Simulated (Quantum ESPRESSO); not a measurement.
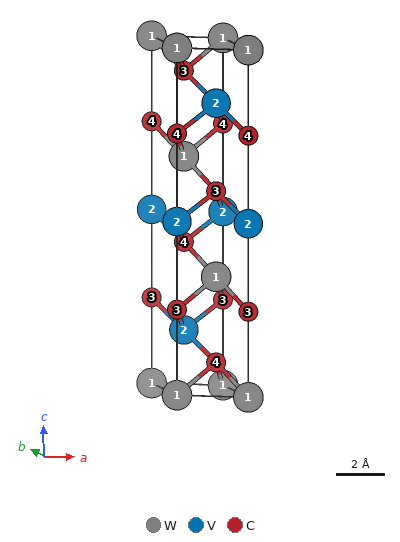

The structure as given in the input (ball-and-stick view of the cell 3 times as large as that of the calculation, set on its symmetry axes, seen slightly off an axis; atoms are numbered from 1 in the order of the input). An atom can appear more than once, as a periodic image.

## VWC$_{2}$: band-structure run (part 1 of 3)

System: VWC$_{2}$ (R-3m, 4 atoms in the cell).
Method: Kohn-Sham DFT of a periodic cell, r2SCAN, SG15 PBE 1.2, spin-polarised (Quantum ESPRESSO 7.5).

The structure derives from a Materials Project entry.

### The program's output
```
This program is part of the open-source Quantum ESPRESSO suite
     for quantum simulation of materials; please cite
         "P. Giannozzi et al., J. Phys.:Condens. Matter 21 395502 (2009);
         "P. Giannozzi et al., J. Phys.:Condens. Matter 29 465901 (2017);
         "P. Giannozzi et al., J. Chem. Phys. 152 154105 (2020);
          URL
     in publications or presentations arising from this work. More details at

     IMPORTANT: XC functional enforced from input :
     Exchange-correlation= R2SCAN
                           (   0   0   0   0   0 497 498)
     Any further DFT definition will be discarded
     Please, verify this is what you really want

     K-points division:     npool     =       2
     Subspace diagonalization in iterative solution of the eigenvalue problem:
     a serial algorithm will be used

     G-vector sticks info
     --------------------
     sticks:   dense  smooth     PW     G-vecs:    dense   smooth      PW
     Sum        1525    1525    471                29629    29629    4933

     Using Slab Decomposition

     bravais-lattice index     =            0
     lattice parameter (alat)  =       8.0000  a.u.
     unit-cell volume          =     265.4432 (a.u.)^3
     number of atoms/cell      =            4
     number of atomic types    =            3
     number of electrons       =        49.00
     number of Kohn-Sham states=           37
     kinetic-energy cutoff     =      88.0000  Ry
     charge density cutoff     =     352.0000  Ry
     scf convergence threshold =      1.0E-08
     mixing beta               =       0.3000
     number of iterations used =            8  plain     mixing
     Exchange-correlation= R2SCAN
                           (   0   0   0   0   0 497 498)

     celldm(1)=   8.000000  celldm(2)=   0.000000  celldm(3)=   0.000000
     celldm(4)=   0.000000  celldm(5)=   0.000000  celldm(6)=   0.000000

     crystal axes: (cart. coord. in units of alat)
               a(1) = (   0.358349   0.206893   1.165463 )
               a(2) = (  -0.358349   0.206893   1.165463 )
               a(3) = (   0.000000  -0.413786   1.165463 )

     reciprocal axes: (cart. coord. in units 2 pi/alat)
               b(1) = (  1.395288  0.805570  0.286009 )
               b(2) = ( -1.395288  0.805570  0.286009 )
               b(3) = (  0.000000 -1.611139  0.286009 )

     PseudoPot. # 1 for W  read from file:
     W_ONCV_PBE-1.2.upf
     Pseudo is Norm-conserving, Zval = 28.0
     Generated using ONCVPSP code by D. R. Hamann
     Using radial grid of  602 points,  8 beta functions with:
                l(1) =   0
                l(2) =   0
                l(3) =   1
                l(4) =   1
                l(5) =   2
                l(6) =   2
                l(7) =   3
                l(8) =   3

     PseudoPot. # 2 for V  read from file:
     V_ONCV_PBE-1.2.upf
     Pseudo is Norm-conserving, Zval = 13.0
     Generated using ONCVPSP code by D. R. Hamann
     Using radial grid of  602 points,  6 beta functions with:
                l(1) =   0
                l(2) =   0
                l(3) =   1
                l(4) =   1
                l(5) =   2
                l(6) =   2

     PseudoPot. # 3 for C  read from file:
     C_ONCV_PBE-1.2.upf
     Pseudo is Norm-conserving, Zval =  4.0
     Generated using ONCVPSP code by D. R. Hamann
     Using radial grid of  602 points,  4 beta functions with:
                l(1) =   0
                l(2) =   0
                l(3) =   1
                l(4) =   1

     atomic species   valence    mass     pseudopotential
     W                28.00   183.84000     W ( 1.00)
     V                13.00    50.94150     V ( 1.00)
     C                 4.00    12.01100     C ( 1.00)

     Starting magnetic structure
     atomic species   magnetization
     W               0.000
     V               0.154
     C               0.000

     No symmetry found

   Cartesian axes

     site n.     atom                  positions (alat units)
         1        W      tau(   1) = (   0.0000000   0.0000000   0.0000000  )
         2        V      tau(   2) = (   0.0000000   0.0000000   1.7481950  )
         3        C      tau(   3) = (  -0.0000000   0.0000000   0.8618392  )
         4        C      tau(   4) = (   0.0000000   0.0000000   2.6345509  )

     number of k points=    36  Fermi-Dirac smearing, width (Ry)=  0.0037
                       cart. coord. in units 2pi/alat
        k(    1) = (   0.0000000   0.0000000   0.0000000), wk =   0.0156250
        k(    2) = (   0.0000000  -0.4027849   0.0715023), wk =   0.0312500
        k(    3) = (   0.0000000   0.8055697  -0.1430046), wk =   0.0156250
        k(    4) = (  -0.3488219   0.2013924   0.0715023), wk =   0.0312500
        k(    5) = (  -0.3488219  -0.2013924   0.1430046), wk =   0.0312500
        k(    6) = (  -0.3488219   1.0069622  -0.0715023), wk =   0.0312500
        k(    7) = (  -0.3488219   0.6041773  -0.0000000), wk =   0.0312500
        k(    8) = (   0.6976439  -0.4027849  -0.1430046), wk =   0.0156250
        k(    9) = (   0.6976439  -0.8055697  -0.0715023), wk =   0.0312500
        k(   10) = (   0.6976439   0.4027849  -0.2860093), wk =   0.0156250
        k(   11) = (   0.3488219   0.2013924   0.0715023), wk =   0.0312500
        k(   12) = (   0.3488219  -0.2013924   0.1430046), wk =   0.0312500
        k(   13) = (   0.3488219   1.0069622  -0.0715023), wk =   0.0312500
        k(   14) = (   0.3488219   0.6041773  -0.0000000), wk =   0.0312500
        k(   15) = (   0.0000000   0.4027849   0.1430046), wk =   0.0312500
        k(   16) = (   0.0000000   0.0000000   0.2145070), wk =   0.0312500
        k(   17) = (   0.0000000   1.2083546  -0.0000000), wk =   0.0312500
        k(   18) = (   0.0000000   0.8055697   0.0715023), wk =   0.0312500
        k(   19) = (   1.0464658  -0.2013924  -0.0715023), wk =   0.0312500
        k(   20) = (   1.0464658  -0.6041773   0.0000000), wk =   0.0312500
        k(   21) = (   1.0464658   0.6041773  -0.2145070), wk =   0.0312500
        k(   22) = (   1.0464658   0.2013924  -0.1430046), wk =   0.0312500
        k(   23) = (   0.6976439   0.0000000   0.0000000), wk =   0.0312500
        k(   24) = (   0.6976439  -0.4027849   0.0715023), wk =   0.0312500
        k(   25) = (   0.6976439   0.8055697  -0.1430046), wk =   0.0312500
        k(   26) = (   0.6976439   0.4027849  -0.0715023), wk =   0.0312500
        k(   27) = (  -0.6976439  -0.4027849  -0.1430046), wk =   0.0156250
        k(   28) = (  -0.6976439  -0.8055697  -0.0715023), wk =   0.0312500
        k(   29) = (  -0.6976439   0.4027849  -0.2860093), wk =   0.0156250
        k(   30) = (  -1.0464658  -0.2013924  -0.0715023), wk =   0.0312500
        k(   31) = (  -1.0464658  -0.6041773   0.0000000), wk =   0.0312500
        k(   32) = (  -1.0464658   0.6041773  -0.2145070), wk =   0.0312500
        k(   33) = (  -1.0464658   0.2013924  -0.1430046), wk =   0.0312500
        k(   34) = (   0.0000000  -0.8055697  -0.2860093), wk =   0.0156250
        k(   35) = (   0.0000000  -1.2083546  -0.2145070), wk =   0.0312500
        k(   36) = (   0.0000000   0.0000000  -0.4290139), wk =   0.0156250

     Dense  grid:    29629 G-vectors     FFT dimensions: (  60,  60,  60)

     WARNING: libxc functional with ID  497 depends
      on external parameters: check the user_guide of
      QE if you need to modify them or to check their
      default values.

     WARNING: libxc functional with ID  498 depends
      on external parameters: check the user_guide of
      QE if you need to modify them or to check their
      default values.
     Generating pointlists ...
     new r_m :   0.2117 (alat units)  1.6937 (a.u.) for type    1
     new r_m :   0.2059 (alat units)  1.6471 (a.u.) for type    2
     new r_m :   0.2059 (alat units)  1.6471 (a.u.) for type    3

     Initial potential from superposition of free atoms

     starting charge      48.8341, renormalised to      49.0000
     Starting wfcs are random

     Self-consistent Calculation

     iteration #  1     ecut=    88.00 Ry     beta= 0.30
     Davidson diagonalization with overlap
     ethr =  1.00E-02,  avg # of iterations =  9.7

     total energy              =    -707.46905339 Ry
     estimated scf accuracy    <      21.23892982 Ry

     total magnetization       =     0.92 Bohr mag/cell
     absolute magnetization    =     1.18 Bohr mag/cell

     iteration #  2     ecut=    88.00 Ry     beta= 0.30
     Davidson diagonalization with overlap
     ethr =  1.00E-02,  avg # of iterations =  1.0

     total energy              =    -707.73173682 Ry
     estimated scf accuracy    <      10.06807114 Ry

     total magnetization       =     1.18 Bohr mag/cell
     absolute magnetization    =     1.47 Bohr mag/cell

     iteration #  3     ecut=    88.00 Ry     beta= 0.30
     Davidson diagonalization with overlap
     ethr =  1.00E-02,  avg # of iterations =  1.0

     total energy              =    -707.80065617 Ry
     estimated scf accuracy    <       2.23330804 Ry

     total magnetization       =     0.95 Bohr mag/cell
     absolute magnetization    =     1.24 Bohr mag/cell

     iteration #  4     ecut=    88.00 Ry     beta= 0.30
     Davidson diagonalization with overlap
     ethr =  4.56E-03,  avg # of iterations =  1.0

     total energy              =    -707.74986073 Ry
     estimated scf accuracy    <       2.75154610 Ry

     total magnetization       =     1.77 Bohr mag/cell
     absolute magnetization    =     2.03 Bohr mag/cell

     iteration #  5     ecut=    88.00 Ry     beta= 0.30
     Davidson diagonalization with overlap
     ethr =  4.56E-03,  avg # of iterations =  1.0

     total energy              =    -707.85898834 Ry
     estimated scf accuracy    <       0.01174201 Ry

     total magnetization       =     1.00 Bohr mag/cell
     absolute magnetization    =     1.36 Bohr mag/cell

     iteration #  6     ecut=    88.00 Ry     beta= 0.30
     Davidson diagonalization with overlap
     ethr =  2.40E-05,  avg # of iterations =  5.5

     total energy              =    -707.85906707 Ry
     estimated scf accuracy    <       0.00989346 Ry

     total magnetization       =     0.99 Bohr mag/cell
     absolute magnetization    =     1.36 Bohr mag/cell

     iteration #  7     ecut=    88.00 Ry     beta= 0.30
     Davidson diagonalization with overlap
     ethr =  2.02E-05,  avg # of iterations =  1.0

     total energy              =    -707.85922921 Ry
     estimated scf accuracy    <       0.00093563 Ry

     total magnetization       =     0.97 Bohr mag/cell
     absolute magnetization    =     1.35 Bohr mag/cell

     iteration #  8     ecut=    88.00 Ry     beta= 0.30
     Davidson diagonalization with overlap
     ethr =  1.91E-06,  avg # of iterations =  3.2

     total energy              =    -707.85923560 Ry
     estimated scf accuracy    <       0.00047978 Ry

     total magnetization       =     0.97 Bohr mag/cell
     absolute magnetization    =     1.36 Bohr mag/cell

     iteration #  9     ecut=    88.00 Ry     beta= 0.30
     Davidson diagonalization with overlap
     ethr =  9.79E-07,  avg # of iterations =  1.0

     total energy              =    -707.85925913 Ry
     estimated scf accuracy    <       0.00004453 Ry

     total magnetization       =     0.96 Bohr mag/cell
     absolute magnetization    =     1.34 Bohr mag/cell

     iteration # 10     ecut=    88.00 Ry     beta= 0.30
     Davidson diagonalization with overlap
     ethr =  9.09E-08,  avg # of iterations =  1.0

     total energy              =    -707.85926441 Ry
     estimated scf accuracy    <       0.00002575 Ry

     total magnetization       =     0.95 Bohr mag/cell
     absolute magnetization    =     1.34 Bohr mag/cell

     iteration # 11     ecut=    88.00 Ry     beta= 0.30
     Davidson diagonalization with overlap
     ethr =  5.26E-08,  avg # of iterations =  1.0

     total energy              =    -707.85926925 Ry
     estimated scf accuracy    <       0.00000492 Ry

     total magnetization       =     0.95 Bohr mag/cell
     absolute magnetization    =     1.32 Bohr mag/cell

     iteration # 12     ecut=    88.00 Ry     beta= 0.30
     Davidson diagonalization with overlap
     ethr =  1.00E-08,  avg # of iterations =  1.2

     total energy              =    -707.85927076 Ry
     estimated scf accuracy    <       0.00000174 Ry

     total magnetization       =     0.94 Bohr mag/cell
     absolute magnetization    =     1.32 Bohr mag/cell

     iteration # 13     ecut=    88.00 Ry     beta= 0.30
     Davidson diagonalization with overlap
     ethr =  3.55E-09,  avg # of iterations =  1.2

     total energy              =    -707.85927095 Ry
     estimated scf accuracy    <       0.00000133 Ry

     total magnetization       =     0.94 Bohr mag/cell
     absolute magnetization    =     1.32 Bohr mag/cell

     iteration # 14     ecut=    88.00 Ry     beta= 0.30
     Davidson diagonalization with overlap
     ethr =  2.71E-09,  avg # of iterations =  2.0

     total energy              =    -707.85927198 Ry
     estimated scf accuracy    <       0.00000050 Ry

     total magnetization       =     0.94 Bohr mag/cell
     absolute magnetization    =     1.31 Bohr mag/cell

     iteration # 15     ecut=    88.00 Ry     beta= 0.30
     Davidson diagonalization with overlap
     ethr =  1.03E-09,  avg # of iterations =  2.0

     total energy              =    -707.85927230 Ry
     estimated scf accuracy    <       0.00000014 Ry

     total magnetization       =     0.94 Bohr mag/cell
     absolute magnetization    =     1.31 Bohr mag/cell

     iteration # 16     ecut=    88.00 Ry     beta= 0.30
     Davidson diagonalization with overlap
     ethr =  2.84E-10,  avg # of iterations =  1.7

     total energy              =    -707.85927228 Ry
     estimated scf accuracy    <       0.00000008 Ry

     total magnetization       =     0.94 Bohr mag/cell
     absolute magnetization    =     1.31 Bohr mag/cell

     iteration # 17     ecut=    88.00 Ry     beta= 0.30
     Davidson diagonalization with overlap
     ethr =  1.65E-10,  avg # of iterations =  2.3

     total energy              =    -707.85927236 Ry
     estimated scf accuracy    <       0.00000008 Ry

     total magnetization       =     0.94 Bohr mag/cell
     absolute magnetization    =     1.30 Bohr mag/cell

     iteration # 18     ecut=    88.00 Ry     beta= 0.30
     Davidson diagonalization with overlap
     ethr =  1.65E-10,  avg # of iterations =  1.0

     Magnetic moment per site  (integrated on atomic sphere of radius R)
     atom   1 (R=0.212)  charge= 23.1507  magn=  0.0318
     atom   2 (R=0.206)  charge= 10.1253  magn=  0.8421
     atom   3 (R=0.206)  charge=  3.4577  magn= -0.0686
     atom   4 (R=0.206)  charge=  3.4577  magn= -0.0686

     End of self-consistent calculation

 ------ SPIN UP ------------

          k = 0.0000 0.0000 0.0000 (  3687 PWs)   bands (ev):

   -52.3899 -44.1411 -17.0765 -16.7528 -16.7528 -16.2693 -16.1005 -16.1005
    -3.8971  -3.8445  -3.8166  -3.8166  -3.8001  -3.7832  -3.7832   8.8083
    13.1335  15.6392  18.7942  18.7942  22.4494  22.4494  22.4580  23.8920
    23.8920  24.6903  24.6903  24.7977  25.3644  25.3644  26.8671  31.4505
    32.5897  32.5897  33.5790  37.5126  38.3508

          k = 0.0000-0.4028 0.0715 (  3696 PWs)   bands (ev):

   -52.3722 -44.1271 -17.0178 -16.8718 -16.7801 -16.3783 -16.2619 -16.1652
    -3.8843  -3.8583  -3.8188  -3.8116  -3.7947  -3.7891  -3.7838  10.1801
    12.4404  17.0229  18.9553  19.2705  19.4652  20.6845  21.2154  22.7443
    24.2513  24.9151  25.0549  25.7134  26.9464  27.4743  28.3942  30.4447
    31.3201  35.0049  35.6162  37.7996  38.8502

          k = 0.0000 0.8056-0.1430 (  3702 PWs)   bands (ev):

   -52.3546 -44.1129 -16.9894 -16.9570 -16.8071 -16.6452 -16.2552 -16.2292
    -3.8718  -3.8715  -3.8215  -3.8071  -3.7952  -3.7879  -3.7836  11.5211
    12.5358  16.9987  18.1666  18.5489  19.7928  19.8053  20.6118  23.6810
    23.7691  24.9544  25.6508  26.5932  27.6258  28.3323  29.0763  30.0929
    32.0946  34.8715  36.0576  37.5246  38.3279

          k =-0.3488 0.2014 0.0715 (  3696 PWs)   bands (ev):

   -52.3722 -44.1271 -17.0178 -16.8718 -16.7801 -16.3783 -16.2619 -16.1652
    -3.8843  -3.8583  -3.8188  -3.8116  -3.7947  -3.7891  -3.7838  10.1801
    12.4404  17.0229  18.9553  19.2705  19.4652  20.6845  21.2154  22.7443
    24.2513  24.9151  25.0549  25.7134  26.9464  27.4743  28.3942  30.4447
    31.3201  35.0049  35.6162  37.7996  38.8502

          k =-0.3488-0.2014 0.1430 (  3715 PWs)   bands (ev):

   -52.3722 -44.1271 -17.0201 -16.8775 -16.7824 -16.3747 -16.2568 -16.1626
    -3.8843  -3.8583  -3.8187  -3.8117  -3.7947  -3.7890  -3.7837  10.3696
    12.0217  17.5516  18.8467  19.3625  19.9781  20.4292  20.4536  23.6728
    23.7970  23.8465  25.3481  25.6435  26.6015  28.7120  28.9869  30.0292
    31.0275  34.6481  35.9081  37.6590  38.6853

          k =-0.3488 1.0070-0.0715 (  3692 PWs)   bands (ev):

   -52.3546 -44.1129 -16.9789 -16.9549 -16.8600 -16.5248 -16.3296 -16.2374
    -3.8719  -3.8713  -3.8173  -3.8109  -3.7919  -3.7899  -3.7862  11.8719
    12.1468  17.2795  18.1648  19.0227  19.2395  19.7535  20.1375  23.9773
    24.3434  25.0763  25.6977  26.4714  27.1342  27.9618  28.5249  30.0112
    32.2248  35.3718  37.1563  37.5071  38.7324

          k =-0.3488 0.6042-0.0000 (  3707 PWs)   bands (ev):
```

Timing: the r2SCAN band structure behind this (4 atoms in its input) took 27 min on 2 MPI ranks of Arm Neoverse V2. The host was shared with other jobs.
